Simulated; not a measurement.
# hypothetical GdNiSn3: which magnetic order is lowest

Aim: find out whether hypothetical GdNiSn3 carries moments, and which collinear order costs least.

Main program and level: unnamed code; PBE with U = 6 eV on Gd f; plane-wave spin-polarised DFT, collinear, default PAW files, relaxation of atoms and cell.

## 1. Starting point

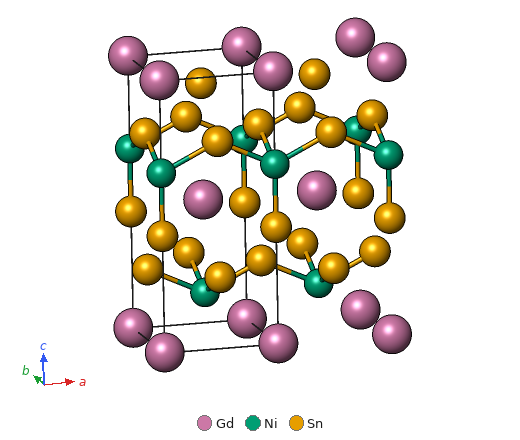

Start, viewed slightly off an axis; gadolinium pink, nickel teal, tin orange. 2×1×1 cells are drawn. This picture shows the conventional cell, with its axes. Some periodic images of atoms are drawn too.

## 2. Coarse relaxation

Lattice and positions are set free, within the symmetry that the program keeps.

input.yaml

```yaml
crystal:
  lattice:
    - [-2.157798, 2.157798, 5.106812]
    - [2.157798, -2.157798, 5.106812]
    - [2.157798, 2.157798, -5.106812]
  atoms:
    - { symbol: Gd, position: [0.002441, 0.002441, 0.0], spin: 7.0 }
    - { symbol: Ni, position: [0.661177, 0.661177, 0.0], spin: 1.0 }
    - { symbol: Sn, position: [0.429784, 0.429784, 0.0] }
    - { symbol: Sn, position: [0.261799, 0.761799, 0.5] }
    - { symbol: Sn, position: [0.761799, 0.261799, 0.5] }
magnetization:
  spin_polarized: true
kpoints:
  mp_grid: { grid: [8, 8, 8] }
hamiltonian:
  xc: pbe
  hubbard: { sites: [{ species: Gd, l: f, u_eff: 6.0 }] }
scf:
  occupations: { method: fermi_dirac, width: 0.1 }
  lower_state_search: "off"
relax:
  adjacent_minimum: "off"
  f_tol: 0.05
  max_steps: 40
  cell: { stress_tol: 0.5 }
```

Launch:

```console
dft run input.yaml --threads 2 --pin off --max-ram 5120MiB --backend cpu --events-out ev --progress --plain --runs-dir out
```

Numbers of over 12 decimals in the logs are rounded to 6 here.

What it wrote:

```text
Gd: projections on atomic orbitals take those of the free atom [Kr 4d10] 4f7 5s2 5p6 5d1 6s2, of charge +0.00 (hamiltonian.pseudopotentials.projection_atoms); the dataset's partial waves leave at most 2.5e-4 of an orbital's norm unspanned inside its sphere
Ni: projections on atomic orbitals take those of the free atom [Ne] 3s2 3p6 3d8 4s2, of charge +0.00 (hamiltonian.pseudopotentials.projection_atoms); the dataset's partial waves leave at most 1.6e-6 of an orbital's norm unspanned inside its sphere
Sn: projections on atomic orbitals take those of the free atom [Kr] 4d10 5s2 5p2, of charge +0.00 (hamiltonian.pseudopotentials.projection_atoms); the dataset's partial waves leave at most 5.0e-6 of an orbital's norm unspanned inside its sphere
Engine: dft, aarch64-unknown-linux-gnu
Pseudopotentials: kind: paw
Pseudopotential: Gd, paw, valence charge 18, recommended cutoff 420 eV (normal), Gd.paw
Pseudopotential: Ni, paw, valence charge 18, recommended cutoff 420 eV (normal), Ni.paw
Pseudopotential: Sn, paw, valence charge 14, recommended cutoff 420 eV (normal), Sn.paw
Functional definition: PBE
  parameter kappa = 0.804
  parameter beta = 0.066725
  exchange = pbe_x(kappa = kappa, mu = beta*pi^2/3)
  correlation = pbe_c(beta = beta)
Crystal: 5 atoms, lattice volume = 95.111 Å³
Basis set: ecut = 420 eV, 1865 PW (Γ), exchange–correlation on 80×80×80 points (8 copies of the dense FFT grid, shifted against one another)
Bands: 52, of which v1, the nominal top of the filled ones, is band 39 counted from 1 (38 counted from 0)
Symmetry: 8 space group operations
Space group: I4mm (ITA 107), of the structure as read, at distance tolerance 4.6e-5 Å
Magnetic group: BNS 107.227 (UNI 887), of the structure as read, at distance tolerance 4.6e-5 Å
k-points: 59 of 512 (time reversal used)
Non-local potential: Gd, projectors of the file, l = 0: 3, l = 1: 2, l = 2: 2, l = 3: 3
Non-local potential: Ni, projectors of the file, l = 0: 3, l = 1: 2, l = 2: 3, l = 3: 1
Non-local potential: Sn, projectors of the file, l = 0: 2, l = 1: 2, l = 2: 2, l = 3: 2
PAW form: soft (Blöchl's): semilocal exchange-correlation on the pseudo side does not see the compensation charge
PAW one-centre angular grid: Gd, 590 points (default); XC on 64 Gauss nodes
PAW one-centre angular grid: Ni, 590 points (default); XC on 64 Gauss nodes
PAW one-centre angular grid: Sn, 590 points (default); XC on 64 Gauss nodes
Initial density: superposition of atomic densities (chi_scale 0.1, normalization cell, long waves kept (reshape's long-wave potential 0.00 eV rms))
Starting moments: Σ|m| = 8 μB on 2 of 5 sites
Initial wavefunctions: pseudopotential atomic-orbital guess
Functional: x = pbe(κ = 0.804, μ = 0.219515), c = pbe(β = 0.066725)
SCF iter   1: F=—  HF=-33242.214215 eV  |F-HF|=—  |Δ(HF+E_count)|=         —  Δρ=1.80e-1 (↑1.48e-1 ↓1.80e-1)  dr2=5.24e0  dr2_m=2.29e1  M=7.754 μB ∫|m|=8.044 μB  β_m=0.30  ethr=3.10e-3  ⟨swp⟩=8.0  Hψ=26030  notcnv=0
preconditioner: auto → Kerker (q_TF=auto, 2.640 Å⁻¹)  [metal: Δε(μ)=0.005 eV  Ē_g=16.138 eV  σ=0.100 eV  W_gap=0.01  n_scr=32 (ndim 8)  ℏωp=31.4 eV  f_vac=0.000  D(μ)=2.15/eV (n_scr^D=10)]
spin=Collinear: Kerker preconditioning applied to the charge; magnetization (m = ρ↑ − ρ↓) channel mixes plain (no charge-response kernel on spin).
SCF iter   2: F=—  HF=-33243.146211 eV  |F-HF|=—  |Δ(HF+E_count)|=   9.32e-1  Δρ=1.22e-1 (↑1.12e-1 ↓1.22e-1)  dr2=1.91e0  dr2_m=1.17e1  M=7.658 μB ∫|m|=7.957 μB  β_m=0.30  ethr=3.10e-3  ⟨swp⟩=2.5  Hψ=10048  notcnv=0  defer=132
SCF iter   3: F=—  HF=-33243.683716 eV  |F-HF|=—  |Δ(HF+E_count)|=   5.38e-1  Δρ=9.22e-2 (↑7.75e-2 ↓9.22e-2)  dr2=1.59e0  dr2_m=6.11e0  M=7.530 μB ∫|m|=7.809 μB  β_m=0.30  ethr=2.45e-3  ⟨swp⟩=2.0  Hψ=8725  notcnv=0  defer=131
[...]
relax step   4: F+E_penalty+E_count = -33246.14946776 eV  Δ(F+E_penalty+E_count) = -5.251e-2 eV  max|allowed force component| = 2.970e-1 eV/Å  Δτ_max = 0.0294 Å  P = +0.086 GPa  Ω = 118.928 Å³  energy of the carried Pulay correction = -1.213e-2 eV  (9 SCF iters, dr2 threshold 5.00e-7 eV, accepted)
[...]
relax step   6: F+E_penalty+E_count = -33246.18251117 eV  Δ(F+E_penalty+E_count) = -1.794e-2 eV  max|allowed force component| = 6.263e-2 eV/Å  Δτ_max = 0.0822 Å  P = -0.600 GPa  Ω = 120.388 Å³  energy of the carried Pulay correction = -1.279e-2 eV  (10 SCF iters, dr2 threshold 5.00e-7 eV, accepted)
[...]
relax step   8: F+E_penalty+E_count = -33246.21571420 eV  Δ(F+E_penalty+E_count) = -3.061e-2 eV  max|allowed force component| = 2.910e-2 eV/Å  Δτ_max = 0.0000 Å  P = +0.258 GPa  Ω = 119.841 Å³  stress off target by 3.25e-1 GPa  SCF on the basis re-selected at this cell (its energy is not comparable with the rows above)  (9 SCF iters)
basis re-selected at this cell: Δ(F+E_penalty+E_count) = -3.061e-2 eV, ΔP = +0.413 GPa vs the last step (what re-selecting the basis moved, of the pressure what is left beyond the Pulay correction that the steps carried, after the strain that the cell walked since its last selection, with what the two solves' SCF thresholds leave and, on support functions, any second-order correction that the steps lacked; it is no measure of the basis error at this ecutwfc). The dense FFT grid was sized anew with the basis: this SCF ran on 45×45×45 points, the steps before it on 40×40×40, so part of this shift can come from that change (see relax.cell in the input reference). [rest of the remark cut]
SCF converged after 9 iterations
Magnetization: 7.2364 μB (42.6182 up, 35.3818 down)
Absolute magnetization: 7.4353 μB (∫|ρ↑−ρ↓|, with the PAW one-centre terms)
Spin contamination: 0.0712 ħ² per cell (⟨S²⟩ above its minimum at these occupations)
Per-site moments (μB) at R_I (Å): [(7.168337, 1.359369), (-0.00498261, 1.017941), (-0.00591699, 1.017941), (-0.00822655, 1.040189), (-0.00822655, 1.040189)]
Free energy (F): -33246.215714 eV
Harris-Foulkes:  -33246.215714 eV  (|F-HF|=1.09e-9)
Internal energy: -33246.139169 eV  (E = F + TS)
E sigma→0 (E₀):  -33246.177442 eV
Entropy (-TS):   -0.076545 eV (-15.309 meV/atom)
Fermi energy:    12.827700 eV
--- Per-component energies (eV) ---
  E_band       = -617.278731
  E_kinetic    = 1250.428994
  E_local      = -9379.163744  (includes V_loc(G=0)·N_el)
  E_nonlocal   = 829.257382
  E_hartree    = 4530.628372
  E_xc         = -1466.484182
  E_vxc        = -651.814495  (∫ρ·V_xc dr)
  E_hubbard    = 0.076101  (on-site DFT+U / exact-exchange correction)
  E_vhub       = -20.910183  (the Hubbard potential's part of the band-sum identity)
  E_paw        = -20494.277272  (= ΣΔE_a)
  E_vpaw       = -1706.331720  (= ΣTr[D̂ρ^β])
  E_aug_tail   = 0.000485  (compensation charges beyond the density's cutoff)
  E_ewald      = -8516.605307
  E_smearing   = -0.076545  (= −TS)
  E_closure    = 0.000000  (closes the sum)
  Σ components = -33246.215714   (vs F -33246.215714, Δ=0.00e0)
--- Forces (eV/Å), atoms counted from 1 ---
  atom   1  Gd    -0.00000000     0.00000000    -0.01148773
  atom   2  Ni    -0.00000000     0.00000000    -0.00595508
  atom   3  Sn    -0.00000000    -0.00000000     0.02910190
  atom   4  Sn    -0.00000000    -0.00000000    -0.00582765
  atom   5  Sn     0.00000000     0.00000000    -0.00582765
  max |Σ_I F_I| component: 3.80e-6 eV/Å
--- Stress (GPa, compression-positive) ---
        0.324734       0.000000      -0.000000
        0.000000       0.324734       0.000000
       -0.000000      -0.000000       0.123212
  P = ⅓ Tr σ = 0.2576 GPa (2.576 kbar)
Occupation matrices written to <dir>
--- Relaxed structure (7 steps of the walk, 7 accepted, 1 SCFs on fresh bases) ---
  F+E_penalty+E_count = -33246.21571420 eV   max|allowed force component| = 2.910e-2 eV/Å   (the final SCF, on the basis selected at the relaxed cell)
  cell:  # Å, volume = 119.8407 Å³
    - [-2.377102, 2.377102, 5.302110]
    - [2.377102, -2.377102, 5.302110]
    - [2.377102, 2.377102, -5.302110]
  atoms:
    - { symbol: Gd, position: [-0.013188, -0.013188, 0] }
    - { symbol: Ni, position: [0.676045, 0.676045, 0] }
    - { symbol: Sn, position: [0.443332, 0.443332, 0] }
    - { symbol: Sn, position: [0.255405, 0.755405, 0.5] }
    - { symbol: Sn, position: [0.755405, 0.255405, 0.5] }
```

The job ended after 4.8 min (2 threads of Arm Neoverse V2, shared host; peak memory 1 GiB).

The steps of the relaxation:

| step | energy less that of the first step (eV) | largest force component (eV/Å) | pressure (GPa) | volume (Å³) |
| --- | --- | --- | --- | --- |
| 1 | 0.0000 | 2.2417 | 27.71 | 95.11 |
| 2 | -1.5808 | 0.3338 | 8.30 | 108.80 |
| 3 | -1.8067 | 0.3725 | 2.77 | 115.14 |
| 4 | -1.8592 | 0.2970 | 0.09 | 118.93 |
| 5 | -1.8743 | 0.2476 | -0.53 | 119.93 |
| 6 | -1.8923 | 0.0626 | -0.60 | 120.39 |
| 7 | -1.8949 | 0.0255 | -0.16 | 119.84 |
| 8* | -1.9255 | 0.0291 | 0.26 | 119.84 |

Relaxation steps marked * repeat the geometry before them on a plane-wave basis chosen anew for their cell, so energy and pressure can jump there.

The run keeps the 8 symmetry operations that it works with, so distortions that break them were not tested.

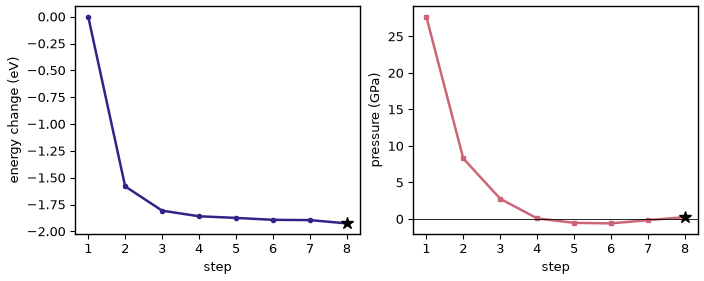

Energy and pressure along the relaxation. Stars mark steps on a basis chosen anew.

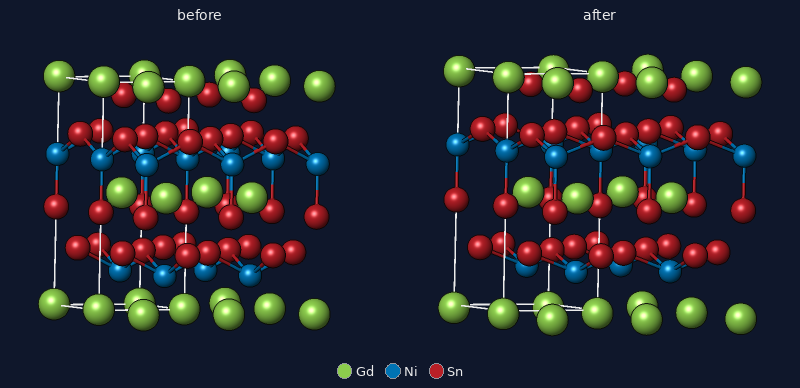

Before and after, at one scale.

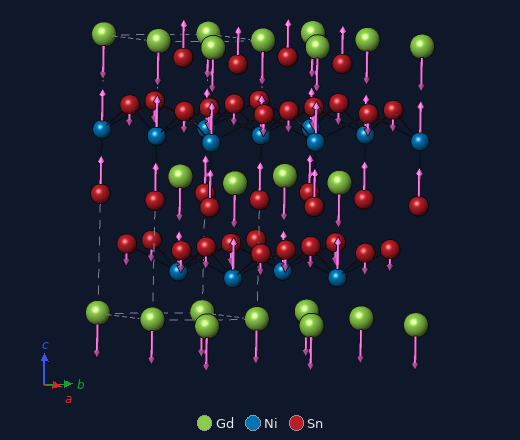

Displacements in the relaxation, exaggerated, measured against the changing cell; the longest in the cell stands for 0.17 Å. 2×2×1 conventional cells are drawn. Some periodic images of atoms are drawn too.

| conventional cell, symmetrised | before | after | change |
| --- | --- | --- | --- |
| a (Å) | 4.316 | 4.754 | +10.2 % |
| b (Å) | 4.316 | 4.754 | +10.2 % |
| c (Å) | 10.214 | 10.604 | +3.8 % |
| volume (Å³/atom) | 19.02 | 23.97 | +26.0 % |

The atoms that moved most (Å, as changes of fractional coordinates times the final cell):

| atom | dx | dy | dz | length |
| --- | --- | --- | --- | --- |
| Gd1 | 0.000 | 0.000 | -0.166 | 0.166 |
| Ni2 | 0.000 | 0.000 | 0.158 | 0.158 |
| Sn3 | 0.000 | 0.000 | 0.144 | 0.144 |
| Sn4 | 0.000 | 0.000 | -0.068 | 0.068 |
| Sn5 | 0.000 | 0.000 | -0.068 | 0.068 |

Final coordinates:

```xyz
5
Lattice="-2.3771 2.3771 5.3021 2.3771 -2.3771 5.3021 2.3771 2.3771 -5.3021" Properties=species:S:1:pos:R:3 pbc="T T T"
Gd    0.0000    0.0000   -0.1398
Ni    0.0000    0.0000    7.1689
Sn    0.0000    0.0000    4.7012
Sn    2.3771    0.0000    2.7084
Sn    0.0000    2.3771    2.7084
```

The relaxation ends with a largest force component of 0.029 eV/Å and a pressure of 0.26 GPa.

## 3. Relaxation

This relaxation starts from the cell in which the run before ended, with a plane-wave basis chosen for that cell.

input.yaml, the sections that differ from step 2:

```yaml
crystal:
  lattice:
    - [-2.37710228, 2.37710228, 5.30211021]
    - [2.37710228, -2.37710228, 5.30211021]
    - [2.37710228, 2.37710228, -5.30211021]
  atoms:
    - { symbol: Gd, position: [0.98681195, 0.98681195, 0.0], spin: 7.0 }
    - { symbol: Ni, position: [0.67604508, 0.67604508, 0.0], spin: 1.0 }
    - { symbol: Sn, position: [0.4433324, 0.4433324, 0.0] }
    - { symbol: Sn, position: [0.25540529, 0.75540529, 0.5] }
    - { symbol: Sn, position: [0.75540529, 0.25540529, 0.5] }
kpoints:
  mp_grid: { grid: [10, 10, 10] }
relax:
  adjacent_minimum: "off"
  f_tol: 0.01
  max_steps: 60
  cell: {}
# magnetization, hamiltonian, scf: as in step 2
```

What it wrote:

```text
[...]
Crystal: 5 atoms, lattice volume = 119.841 Å³
Basis set: ecut = 420 eV, 2393 PW (Γ), exchange–correlation on 90×90×90 points (8 copies of the dense FFT grid, shifted against one another)
Bands: 52, of which v1, the nominal top of the filled ones, is band 39 counted from 1 (38 counted from 0)
Symmetry: 8 space group operations
[...]
k-points: 102 of 1000 (time reversal used)
[...]
Starting moments: Σ|m| = 8 μB on 2 of 5 sites
[...]
SCF iter   1: F=—  HF=-33244.042148 eV  |F-HF|=—  |Δ(HF+E_count)|=         —  Δρ=1.62e-1 (↑1.33e-1 ↓1.62e-1)  dr2=6.02e0  dr2_m=2.31e1  M=7.777 μB ∫|m|=8.096 μB  β_m=0.30  ethr=3.10e-3  ⟨swp⟩=7.6  Hψ=42793  notcnv=0
[...]
SCF iter  16: F=-33246.217913 eV  HF=-33246.217913 eV  |F-HF|=2.88e-8  |Δ(HF+E_count)|=   2.99e-7  Δρ=5.08e-6 (↑5.08e-6 ↓2.12e-6)  dr2=6.60e-8  dr2_m=5.18e-9  M=7.237 μB ∫|m|=7.434 μB  ethr=1.28e-10  ⟨swp⟩=3.6  Hψ=42703  notcnv=0
SCF 1 converged in 16 iterations: F = -33246.217913 eV  dr2 = 6.60e-8
[...]
relax step   1: F+E_penalty+E_count = -33246.21791321 eV  Δ(F+E_penalty+E_count) = +0.000e0 eV  max|allowed force component| = 3.621e-2 eV/Å  Δτ_max = 0.0000 Å  P = +0.230 GPa  Ω = 119.841 Å³  (16 SCF iters, dr2 threshold 1.00e-7 eV, accepted)
[...]
relax step   2: F+E_penalty+E_count = -33246.21722496 eV  Δ(F+E_penalty+E_count) = +6.882e-4 eV  max|allowed force component| = 9.117e-2 eV/Å  Δτ_max = 0.0158 Å  P = -0.248 GPa  Ω = 120.772 Å³  energy of the carried Pulay correction = -2.891e-4 eV  (8 SCF iters, dr2 threshold 1.79e-7 eV, rejected (line search))
[...]
relax step   4: F+E_penalty+E_count = -33246.21836140 eV  Δ(F+E_penalty+E_count) = -4.161e-5 eV  max|allowed force component| = 1.297e-2 eV/Å  Δτ_max = 0.0024 Å  P = -0.006 GPa  Ω = 120.319 Å³  energy of the carried Pulay correction = -1.487e-4 eV  (8 SCF iters, dr2 threshold 1.80e-8 eV, accepted)
[...]
relax step   6: F+E_penalty+E_count = -33246.21854475 eV  Δ(F+E_penalty+E_count) = -1.575e-4 eV  max|allowed force component| = 2.124e-3 eV/Å  Δτ_max = 0.0000 Å  P = -0.006 GPa  Ω = 120.349 Å³  stress off target by 1.11e-2 GPa  SCF on the basis re-selected at this cell (its energy is not comparable with the rows above)  (7 SCF iters)
[...]
SCF converged after 7 iterations
Magnetization: 7.2393 μB (42.6196 up, 35.3804 down)
Absolute magnetization: 7.4414 μB (∫|ρ↑−ρ↓|, with the PAW one-centre terms)
[...]
Per-site moments (μB) at R_I (Å): [(7.167672, 1.352469), (-0.0043602, 1.018980), (-0.00568419, 1.018980), (-0.00862556, 1.040612), (-0.00862556, 1.040612)]
Free energy (F): -33246.218545 eV
[...]
Internal energy: -33246.143697 eV  (E = F + TS)
E sigma→0 (E₀):  -33246.181121 eV
Entropy (-TS):   -0.074847 eV (-14.969 meV/atom)
Fermi energy:    12.762852 eV
[...]
--- Forces (eV/Å), atoms counted from 1 ---
  atom   1  Gd     0.00000000    -0.00000000    -0.00107783
  atom   2  Ni     0.00000000     0.00000000    -0.00088282
  atom   3  Sn     0.00000000    -0.00000000     0.00212319
  atom   4  Sn     0.00000000     0.00000000    -0.00008219
  atom   5  Sn    -0.00000000    -0.00000000    -0.00008219
  max |Σ_I F_I| component: 1.85e-6 eV/Å
--- Stress (GPa, compression-positive) ---
       -0.002919       0.000000       0.000000
        0.000000      -0.002919       0.000000
        0.000000      -0.000000      -0.011089
  P = ⅓ Tr σ = -0.0056 GPa (-0.056 kbar)
Occupation matrices written to <dir>
--- Relaxed structure (5 steps of the walk, 4 accepted, 1 SCFs on fresh bases) ---
[...]
cell:  # Å, volume = 120.3486 Å³
    - [-2.381285, 2.381285, 5.305887]
    - [2.381285, -2.381285, 5.305887]
    - [2.381285, 2.381285, -5.305887]
  atoms:
    - { symbol: Gd, position: [0.985743, 0.985743, 0] }
    - { symbol: Ni, position: [0.676773, 0.676773, 0] }
    - { symbol: Sn, position: [0.443989, 0.443989, 0] }
    - { symbol: Sn, position: [0.255248, 0.755248, 0.500000] }
    - { symbol: Sn, position: [0.755248, 0.255248, 0.500000] }
```

The job ended after 6.3 min (2 threads; peak memory 1.3 GiB; 12 min of CPU time).

Relaxation path:

| step | energy less that of the first step (eV) | largest force component (eV/Å) | pressure (GPa) | volume (Å³) |
| --- | --- | --- | --- | --- |
| 1 | 0.0000 | 0.0362 | 0.23 | 119.84 |
| 2 | 0.0007 | 0.0912 | -0.25 | 120.77 |
| 3 | -0.0004 | 0.0170 | 0.01 | 120.28 |
| 4 | -0.0004 | 0.0130 | -0.01 | 120.32 |
| 5 | -0.0005 | 0.0021 | -0.01 | 120.35 |
| 6* | -0.0006 | 0.0021 | -0.01 | 120.35 |

Relaxation steps marked * repeat the geometry before them on a plane-wave basis chosen anew for their cell, so energy and pressure can jump there. Relaxation step 2 was tried and not accepted.

The run keeps the 8 symmetry operations that it works with, so distortions that break them were not tested.

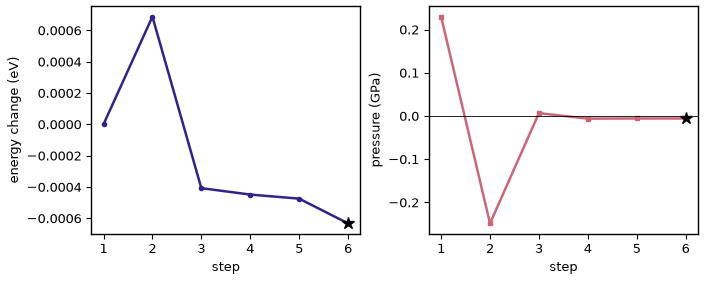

Energy and pressure along the relaxation. Stars mark steps on a basis chosen anew.

| conventional cell, symmetrised | before | after | change |
| --- | --- | --- | --- |
| a (Å) | 4.754 | 4.763 | +0.2 % |
| b (Å) | 4.754 | 4.763 | +0.2 % |
| c (Å) | 10.604 | 10.612 | +0.1 % |
| volume (Å³/atom) | 23.97 | 24.07 | +0.4 % |

The atoms that moved most (Å, as changes of fractional coordinates times the final cell):

| atom | dx | dy | dz | length |
| --- | --- | --- | --- | --- |
| Gd1 | 0.000 | 0.000 | -0.011 | 0.011 |
| Ni2 | 0.000 | 0.000 | 0.008 | 0.008 |
| Sn3 | 0.000 | 0.000 | 0.007 | 0.007 |

Final coordinates:

```xyz
5
Lattice="-2.3813 2.3813 5.3059 2.3813 -2.3813 5.3059 2.3813 2.3813 -5.3059" Properties=species:S:1:pos:R:3 pbc="T T T"
Gd    0.0000    0.0000   10.4605
Ni    0.0000    0.0000    7.1818
Sn    0.0000    0.0000    4.7115
Sn    2.3813    0.0000    2.7086
Sn    0.0000    2.3813    2.7086
```

The cell grew by 0.4 % in volume. First to last step the energy falls by 0.001 eV, across changes of basis; the largest move, 0.011 Å, is that of Gd1.

[end of part 1 of 2]

[Logs and program files are shortened in this print: banners, set-up blocks, solver, clock and traceback lines can be left out without a mark of their own.]

[Logs are printed without paths, hosts, clocks, repeated set-up lines and the standing remarks that a program may print on its own settings, such as how far it seeks lower states.]

[Hosts, paths, dates, database ids (printed as entryN), source tags and the programs' standing remarks are cut or masked in the printed files.]

[Where a cell is said to come from a database of computed structures, the database is the Materials Project.]
